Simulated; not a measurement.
# N: Cr on a N site

Aim: make a Cr on a N site in a supercell of 48 atoms of N, relax it, and find its formation energy, moment and surroundings.

Program: an electronic-structure code. Level of theory: DFT PBEsol, scalar-relativistic, plane waves, PAW. These are calculated values, not measurements.

**1. The starting structure**

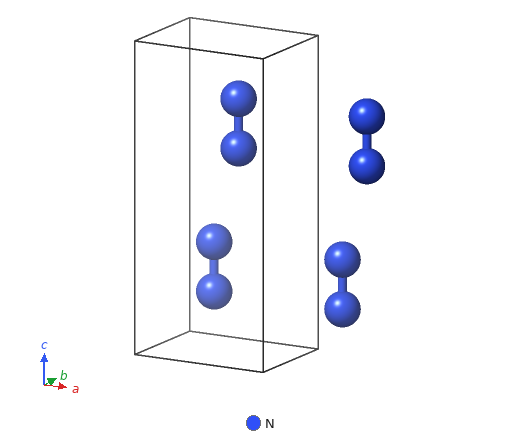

The starting structure, seen slightly off an axis (nitrogen blue). 2×1×1 cells are drawn.

Structure file:

```xyz
4
Lattice="4.1672 0.0000 0.0000 -2.0836 3.6089 0.0000 0.0000 0.0000 7.0060" Properties=species:S:1:pos:R:3 pbc="T T T"
N     0.0000    2.4060    2.3045
N     0.0000    2.4060    1.1985
N     2.0836    1.2030    5.8075
N     2.0836    1.2030    4.7015
```

The structure comes from the Materials Project (structure only).

**2. A first look at the start**

Contents of input.yaml:

```yaml
crystal:
  lattice:
    - [4.1672328106, 0.0, 0.0]
    - [-2.0836164053, 3.6089294775, 0.0]
    - [0.0, 0.0, 7.00600351]
  atoms:
    - { symbol: "N", position: [0.33333333, 0.66666667, 0.32893004] }
    - { symbol: "N", position: [0.33333333, 0.66666667, 0.17106996] }
    - { symbol: "N", position: [0.66666667, 0.33333333, 0.82893004] }
    - { symbol: "N", position: [0.66666667, 0.33333333, 0.67106996] }
basis:
  ecutwfc: 420
kpoints:
  mp_grid: { grid: [6, 6, 4] }
hamiltonian:
  xc: pbesol
scf:
  occupations: { method: gaussian, width: 0.1 }
output:
  forces: true
  stress: true
  eigenvalues: true
```

On the command line:

```sh
$ dft run input.yaml --threads 4 --pin off --max-ram 6144MiB --backend cpu --events-out ev --progress --plain --runs-dir out
```

Output, cut to the lines that bear on the results:

```text
[...]
SCF converged after 6 iterations
Free energy (F): -1513.894438 eV
[...]
E sigma→0 (E₀):  -1513.894438 eV
Fermi energy:    -2.416712 eV
[...]
--- Forces (eV/Å), atoms counted from 1 ---
  atom   1  N      0.00000000     0.00000000    -0.83517268
  atom   2  N     -0.00000000     0.00000000     0.83517268
  atom   3  N      0.00000000    -0.00000000    -0.83517268
  atom   4  N     -0.00000000    -0.00000000     0.83517268
[...]
--- Stress (GPa, compression-positive) ---
        0.172876      -0.000000       0.000000
        0.000000       0.172876       0.000000
        0.000000       0.000000      -2.591869
  P = ⅓ Tr σ = -0.7487 GPa (-7.487 kbar)
--- Band table (eV; the first three rows and the last of 21) ---
  k-point 0: bands = ["-24.2450", "-24.2194", "-10.0462", "-9.3079", "-7.6829", "-7.6829", "-7.5839", "-7.5839", "-7.0172", "-5.9258", "1.8109", "1.8109", "2.2792", "2.2792"]
[...]
```

It took 2.1 s on 4 threads of Intel Xeon Platinum 8488C (Sapphire Rapids), shared host; peak memory 0.4 GiB.

Read-out: pressure -0.7 GPa, largest force 0.84 eV/Å, gap on this mesh 7.02 eV. Stress or forces are large, so a loose relaxation on a coarse mesh comes first.

**3. Coarse relaxation**

Changes to input.yaml since step 2:

```diff
@@ -22 +22,6 @@
   eigenvalues: true
+relax:
+  adjacent_minimum: "off"
+  f_tol: 0.05
+  max_steps: 80
+  cell: { stress_tol: 0.5 }
```

On the command line:

```sh
$ dft run input.yaml --threads 4 --pin off --max-ram 6144MiB --backend cpu --events-out ev --progress --plain --runs-dir out
```

Output:

```text
Warning: RAYON_NUM_THREADS=4 ignored (pool sized by the plan → 4); use --threads N
Engine: dft, x86_64-unknown-linux-gnu
Pseudopotentials: kind: paw
Pseudopotential: N, paw, valence charge 5, recommended cutoff 420 eV (normal), N.paw
Functional definition: PBEsol
  exchange = pbesol_x
  correlation = pbesol_c
Crystal: 4 atoms, lattice volume = 105.365 Å³
Basis set: ecut = 420 eV, 2045 PW (Γ), exchange–correlation on 60×60×96 points (8 copies of the dense FFT grid, shifted against one another)
Bands: 14, of which v1, the nominal top of the filled ones, is band 10 counted from 1 (9 counted from 0)
Symmetry: 24 space group operations
Space group: P63/mmc (ITA 194), of the structure as read, at distance tolerance 4.7e-5 Å
k-points: 21 of 144
Non-local potential: N, projectors of the file, l = 0: 2, l = 1: 2, l = 2: 1
PAW form: soft (Blöchl's): semilocal exchange-correlation on the pseudo side does not see the compensation charge
PAW frozen core: N, regenerated for the run's functional, and the local potential with it (the file was generated under x = pbe(κ = 0.804, μ = 0.2195149727645171), c = pbe(β = 0.06672455060314922))
PAW one-centre angular grid: N, 110 points (default); XC on 64 Gauss nodes
Initial density: superposition of atomic densities (neutral atoms: chi_scale 0, normalization atom), corrected by the library's trained network
Initial wavefunctions: pseudopotential atomic-orbital guess
Functional: x = pbesol(κ = 0.804, μ = 0.12345679012345678), c = pbesol(β = 0.046)
SCF iter   1: F=—  HF=-1513.894382 eV  |F-HF|=—  |Δ(HF+E_count)|=         —  Δρ=6.85e-3  dr2=4.52e-2  ethr=1.77e-3  ⟨swp⟩=4.4  Hψ=1560  notcnv=0
preconditioner: auto → Resta (q_TF=auto, 2.068 Å⁻¹)  ε∞=2.6  [insulator: Δε(μ)=6.983 eV  Ē_g=12.953 eV  σ=0.100 eV  W_gap=1.00  n_scr=22 (ndim 8)  ℏωp=16.2 eV  f_vac=0.374  D(μ)=0.00/eV (n_scr^D=0)  ε∞_Penn≈2.6  vacuum switching on, ρ_ref=1.2e-2 e/Å³]
SCF iter   2: F=—  HF=-1513.892033 eV  |F-HF|=—  |Δ(HF+E_count)|=   2.35e-3  Δρ=2.24e-3  dr2=5.35e-3  ethr=2.26e-4  ⟨swp⟩=3.0  Hψ=715  notcnv=0
SCF iter   3: F=—  HF=-1513.894263 eV  |F-HF|=—  |Δ(HF+E_count)|=   2.23e-3  Δρ=6.06e-4  dr2=2.89e-4  ethr=2.67e-5  ⟨swp⟩=2.0  Hψ=462  notcnv=0
SCF iter   4: F=—  HF=-1513.894535 eV  |F-HF|=—  |Δ(HF+E_count)|=   2.72e-4  Δρ=4.82e-5  dr2=1.55e-6  ethr=1.44e-6  ⟨swp⟩=2.8  Hψ=480  notcnv=0
SCF iter   5: F=—  HF=-1513.894437 eV  |F-HF|=—  |Δ(HF+E_count)|=   9.72e-5  Δρ=9.85e-6  dr2=3.22e-8  ethr=7.73e-9  ⟨swp⟩=2.0  Hψ=480  notcnv=0
SCF iter   6: F=-1513.894438 eV  HF=-1513.894438 eV  |F-HF|=2.71e-10  |Δ(HF+E_count)|=   1.21e-7  Δρ=6.97e-7  dr2=2.73e-10  ethr=1.61e-10  ⟨swp⟩=2.1  Hψ=1074  notcnv=0
SCF 1 converged in 6 iterations: F = -1513.894438 eV  dr2 = 2.73e-10
relax step   1: F+E_penalty+E_count = -1513.89443756 eV  Δ(F+E_penalty+E_count) = +0.000e0 eV  max|allowed force component| = 8.352e-1 eV/Å  Δτ_max = 0.0000 Å  P = -0.749 GPa  Ω = 105.365 Å³  (6 SCF iters, dr2 threshold 1.00e-7 eV, accepted)
Crystal: 4 atoms, lattice volume = 107.115 Å³
Basis set: ecut = 420 eV, 2057 PW (Γ), exchange–correlation on 60×60×96 points (8 copies of the dense FFT grid, shifted against one another)
Initial density: handed on by an earlier stage of this run
Initial wavefunctions: those handed on with the density
iter 1 solved again at ethr=5.10e-6 eV; its pass at ethr=3.10e-3 eV (dr2=1.02e-3 eV) is discarded
SCF iter   1: F=—  HF=-1513.897561 eV  |F-HF|=—  |Δ(HF+E_count)|=         —  Δρ=2.43e-3  dr2=1.69e-3  ethr=5.10e-6  ⟨swp⟩=2.0  Hψ=1724  notcnv=0
eigensolver tolerance schedule calibrated: the retry pair's looser diagonalisation under-reported the residual by θ = 0.40 (0.14/decade); ethr = c·dr2/N_el runs at the constant in force after the calibration composes with the one it found (an armed cap, an earlier calibration), c = 4.9e-2
preconditioner: auto → Resta (q_TF=auto, 2.063 Å⁻¹)  ε∞=2.5  [insulator: Δε(μ)=7.146 eV  Ē_g=13.074 eV  σ=0.100 eV  W_gap=1.00  n_scr=22 (ndim 8)  ℏωp=16.0 eV  f_vac=0.365  D(μ)=0.00/eV (n_scr^D=0)  ε∞_Penn≈2.5]
SCF iter   2: F=—  HF=-1513.897466 eV  |F-HF|=—  |Δ(HF+E_count)|=   9.45e-5  Δρ=1.10e-3  dr2=2.65e-4  ethr=4.17e-6  ⟨swp⟩=2.0  Hψ=462  notcnv=0
SCF iter   3: F=—  HF=-1513.897391 eV  |F-HF|=—  |Δ(HF+E_count)|=   7.54e-5  Δρ=1.75e-4  dr2=9.61e-6  ethr=6.53e-7  ⟨swp⟩=2.0  Hψ=462  notcnv=0
SCF iter   4: F=-1513.897394 eV  HF=-1513.897393 eV  |F-HF|=2.19e-7  |Δ(HF+E_count)|=   2.41e-6  Δρ=1.27e-5  dr2=1.48e-7  ethr=9.86e-10  ⟨swp⟩=3.0  Hψ=1263  notcnv=0
SCF 2 converged in 4 iterations: F = -1513.897394 eV  dr2 = 1.48e-7
relax step   2: F+E_penalty+E_count = -1513.89739351 eV  Δ(F+E_penalty+E_count) = -2.956e-3 eV  max|allowed force component| = 8.503e-2 eV/Å  Δτ_max = 0.0076 Å  P = +0.195 GPa  Ω = 107.115 Å³  energy of the carried Pulay correction = -3.788e-3 eV  (4 SCF iters, dr2 threshold 4.00e-7 eV, accepted)
Crystal: 4 atoms, lattice volume = 108.249 Å³
iter 1 solved again at ethr=2.88e-6 eV; its pass at ethr=3.10e-3 eV (dr2=5.76e-4 eV) is discarded
SCF iter   1: F=—  HF=-1513.895924 eV  |F-HF|=—  |Δ(HF+E_count)|=         —  Δρ=1.19e-3  dr2=4.96e-4  ethr=2.88e-6  ⟨swp⟩=2.0  Hψ=1684  notcnv=0
preconditioner: auto → Resta (q_TF=auto, 2.059 Å⁻¹)  ε∞=2.5  [insulator: Δε(μ)=7.163 eV  Ē_g=13.063 eV  σ=0.100 eV  W_gap=1.00  n_scr=22 (ndim 8)  ℏωp=16.0 eV  f_vac=0.368  D(μ)=0.00/eV (n_scr^D=0)  ε∞_Penn≈2.5]
SCF iter   2: F=—  HF=-1513.895800 eV  |F-HF|=—  |Δ(HF+E_count)|=   1.24e-4  Δρ=5.89e-4  dr2=1.14e-4  ethr=2.48e-6  ⟨swp⟩=2.0  Hψ=469  notcnv=0
SCF iter   3: F=—  HF=-1513.895623 eV  |F-HF|=—  |Δ(HF+E_count)|=   1.77e-4  Δρ=4.31e-5  dr2=1.86e-6  ethr=5.68e-7  ⟨swp⟩=2.0  Hψ=504  notcnv=0
SCF iter   4: F=-1513.895623 eV  HF=-1513.895623 eV  |F-HF|=1.44e-7  |Δ(HF+E_count)|=   4.15e-7  Δρ=8.57e-6  dr2=1.12e-7  ethr=2.00e-9  ⟨swp⟩=4.9  Hψ=1307  notcnv=0
SCF 3 converged in 4 iterations: F = -1513.895623 eV  dr2 = 1.12e-7
relax step   3: F+E_penalty+E_count = -1513.89562339 eV  Δ(F+E_penalty+E_count) = +1.770e-3 eV  max|allowed force component| = 6.758e-2 eV/Å  Δτ_max = 0.0030 Å  P = +0.117 GPa  Ω = 108.249 Å³  energy of the carried Pulay correction = -6.210e-3 eV  (4 SCF iters, dr2 threshold 4.00e-7 eV, accepted)
[... 8 lines left out ...]
relax step   4: F+E_penalty+E_count = -1513.89379465 eV  Δ(F+E_penalty+E_count) = +1.829e-3 eV  max|allowed force component| = 6.810e-3 eV/Å  Δτ_max = 0.0029 Å  P = +0.000 GPa  Ω = 109.225 Å³  energy of the carried Pulay correction = -8.274e-3 eV  (4 SCF iters, dr2 threshold 2.85e-7 eV, accepted)
Initial wavefunctions: pseudopotential atomic-orbital guess (no wavefunctions were taken with the density)
iter 1 solved again at ethr=5.09e-8 eV; its pass at ethr=3.10e-3 eV (dr2=1.02e-5 eV) is discarded
SCF iter   1: F=—  HF=-1513.902910 eV  |F-HF|=—  |Δ(HF+E_count)|=         —  Δρ=1.94e-4  dr2=5.23e-6  ethr=5.09e-8  ⟨swp⟩=3.2  Hψ=2553  notcnv=0
preconditioner: auto → Resta (q_TF=auto, 2.056 Å⁻¹)  ε∞=2.5  [insulator: Δε(μ)=7.189 eV  Ē_g=13.061 eV  σ=0.100 eV  W_gap=1.00  n_scr=22 (ndim 8)  ℏωp=15.9 eV  f_vac=0.369  D(μ)=0.00/eV (n_scr^D=0)  ε∞_Penn≈2.5]
SCF iter   2: F=—  HF=-1513.903044 eV  |F-HF|=—  |Δ(HF+E_count)|=   1.34e-4  Δρ=9.48e-5  dr2=1.05e-6  ethr=2.61e-8  ⟨swp⟩=2.0  Hψ=458  notcnv=0
SCF iter   3: F=—  HF=-1513.903147 eV  |F-HF|=—  |Δ(HF+E_count)|=   1.03e-4  Δρ=1.10e-5  dr2=2.26e-8  ethr=5.27e-9  ⟨swp⟩=2.0  Hψ=462  notcnv=0
SCF iter   4: F=-1513.903148 eV  HF=-1513.903148 eV  |F-HF|=3.17e-9  |Δ(HF+E_count)|=   1.13e-6  Δρ=9.05e-7  dr2=9.85e-10  ethr=2.00e-11  ⟨swp⟩=5.6  Hψ=1278  notcnv=0
SCF 5 converged in 4 iterations: F = -1513.903148 eV  dr2 = 9.85e-10
relax step   5: F+E_penalty+E_count = -1513.90314830 eV  Δ(F+E_penalty+E_count) = -9.354e-3 eV  max|allowed force component| = 1.147e-2 eV/Å  Δτ_max = 0.0000 Å  P = +0.147 GPa  Ω = 109.225 Å³  stress off target by 1.75e-1 GPa  SCF on the basis re-selected at this cell (its energy is not comparable with the rows above)  (4 SCF iters)
basis re-selected at this cell: Δ(F+E_penalty+E_count) = -9.354e-3 eV, ΔP = +0.147 GPa vs the last step (what re-selecting the basis moved, of the pressure what is left beyond the Pulay correction that the steps carried, after the strain that the cell walked since its last selection, with what the two solves' SCF thresholds leave and, on support functions, any second-order correction that the steps lacked; it is no measure of the basis error at this ecutwfc). This SCF's stress stands 1.75e-1 GPa from its target on what of the cell is left free (relax.cell.stress_tol is 5.00e-1 GPa) and its largest allowed force component is 1.15e-2 eV/Å (relax.f_tol is 5.00e-2 eV/Å): within both
SCF converged after 4 iterations
Free energy (F): -1513.903148 eV
Harris-Foulkes:  -1513.903148 eV  (|F-HF|=3.17e-9)
Internal energy: -1513.903148 eV  (E = F + TS)
E sigma→0 (E₀):  -1513.903148 eV
Fermi energy:    -2.529881 eV
--- Per-component energies (eV) ---
  E_band       = -226.443646
  E_kinetic    = 500.212442
  E_local      = -1608.426135  (includes V_loc(G=0)·N_el)
  E_nonlocal   = 192.753456
  E_hartree    = 527.338665
  E_xc         = -226.657779
  E_vxc        = -288.143531  (∫ρ·V_xc dr)
  E_paw        = -490.367520  (= ΣΔE_a)
  E_vpaw       = -77.517716  (= ΣTr[D̂ρ^β])
  E_aug_tail   = 0.000323  (compensation charges beyond the density's cutoff)
  E_ewald      = -408.868996
  E_core_change = 0.112395  (= ΣΔE_core)
  E_smearing   = -0.000000  (= −TS)
  E_closure    = 0.000000  (closes the sum)
  Σ components = -1513.903148   (vs F -1513.903148, Δ=0.00e0)
--- Forces (eV/Å), atoms counted from 1 ---
  atom   1  N     -0.00000000    -0.00000000     0.01147337
  atom   2  N      0.00000000    -0.00000000    -0.01147337
  atom   3  N     -0.00000000     0.00000000     0.01147337
  atom   4  N      0.00000000     0.00000000    -0.01147337
  max |Σ_I F_I| component: 5.20e-18 eV/Å
--- Stress (GPa, compression-positive) ---
        0.133880      -0.000000      -0.000000
       -0.000000       0.133880      -0.000000
       -0.000000      -0.000000       0.174649
  P = ⅓ Tr σ = 0.1475 GPa (1.475 kbar)
--- Band table (eV; the first three rows and the last of 21) ---
  k-point 0: bands = ["-24.4733", "-24.4527", "-10.0999", "-9.4461", "-7.8745", "-7.8745", "-7.7909", "-7.7909", "-7.1060", "-6.1239", "1.7558", "1.7558", "2.1803", "2.1803"]
  k-point 1: bands = ["-24.4705", "-24.4560", "-10.0239", "-9.5701", "-7.8627", "-7.8627", "-7.8037", "-7.8037", "-6.9359", "-6.2497", "1.8133", "1.8133", "2.1137", "2.1137"]
  k-point 2: bands = ["-24.4632", "-24.4632", "-9.8189", "-9.8189", "-7.8334", "-7.8334", "-7.8334", "-7.8334", "-6.5723", "-6.5723", "1.9594", "1.9594", "1.9594", "1.9594"]
  k-point 20: bands = ["-24.4489", "-24.4489", "-9.7282", "-9.7282", "-8.0107", "-8.0107", "-7.9873", "-7.9873", "-6.4861", "-6.4861", "1.5695", "1.5695", "1.6765", "1.6765"]
--- Relaxed structure (4 steps of the walk, 4 accepted, 1 SCFs on fresh bases) ---
  F+E_penalty+E_count = -1513.90314830 eV   max|allowed force component| = 1.147e-2 eV/Å   (the final SCF, on the basis selected at the relaxed cell)
  cell:  # Å, volume = 109.2252 Å³
    - [4.202276552073551, -9.629056747239394e-34, -2.1457934628857475e-18]
    - [-2.1011382760367754, 3.6392782478233756, 1.0728967314428732e-18]
    - [-3.607534595714686e-18, -1.0474905090203557e-33, 7.142050234564277]
  atoms:
    - { symbol: N, position: [0.3333333333333333, 0.6666666666666666, 0.3270037958149081] }
    - { symbol: N, position: [0.3333333333333333, 0.6666666666666666, 0.17299620418509193] }
    - { symbol: N, position: [0.6666666666666666, 0.3333333333333333, 0.827003795814908] }
    - { symbol: N, position: [0.6666666666666666, 0.3333333333333333, 0.6729962041850918] }
```

It took 3 s on 4 threads of Intel Xeon Platinum 8488C (Sapphire Rapids), shared host; peak memory 0.41 GiB.

Relaxation path:

```
step  E - E(step 1) (eV/cell)  largest force component (eV/Å)  pressure (GPa)  volume (Å³)
   1                   0.0000                          0.8352           -0.75       105.37
   2                  -0.0030                          0.0850            0.19       107.11
   3                  -0.0012                          0.0676            0.12       108.25
   4                   0.0006                          0.0068            0.00       109.23
   5                  -0.0087                          0.0115            0.15       109.23
```

Step 1 is the start. Step 5 repeats the geometry before it on a plane-wave basis chosen anew for that cell, so its energy need not be comparable with the rows above. The walk judges its steps with a correction for the finite basis (Pulay term) that this column leaves out, so accepted steps can climb here and lower ones be refused.

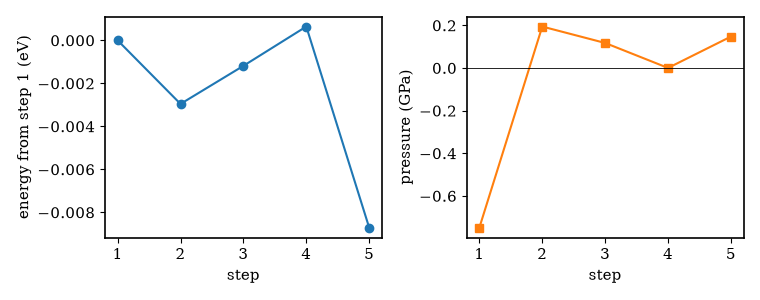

Energy and pressure along the relaxation.

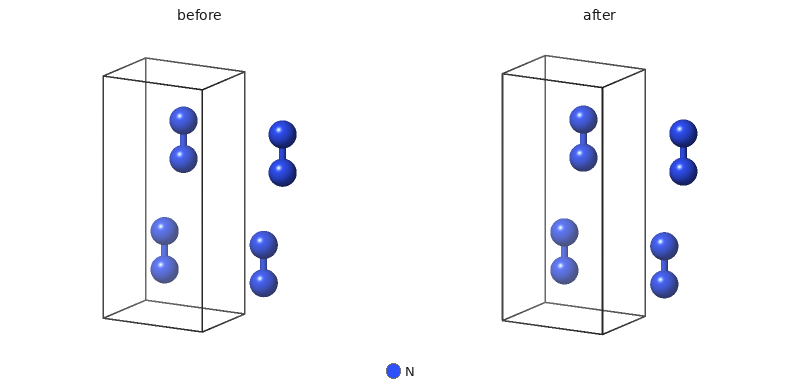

The structure before (left) and after (right) the relaxation, drawn at the same scale.

|  | before | after | change |
| --- | --- | --- | --- |
| a (Å) | 4.167 | 4.202 | +0.8 % |
| b (Å) | 4.167 | 4.202 | +0.8 % |
| c (Å) | 7.006 | 7.142 | +1.9 % |
| volume (Å³/atom) | 26.34 | 27.31 | +3.7 % |
| shortest distance (Å) | 1.106 | 1.100 | -0.5 % |
| space group (0.01 Å) | P6_3/mmc | P6_3/mmc | same |

The run keeps the 24 symmetry operations of the start, so it could not have lowered the symmetry.

[end of part 1 of 3]
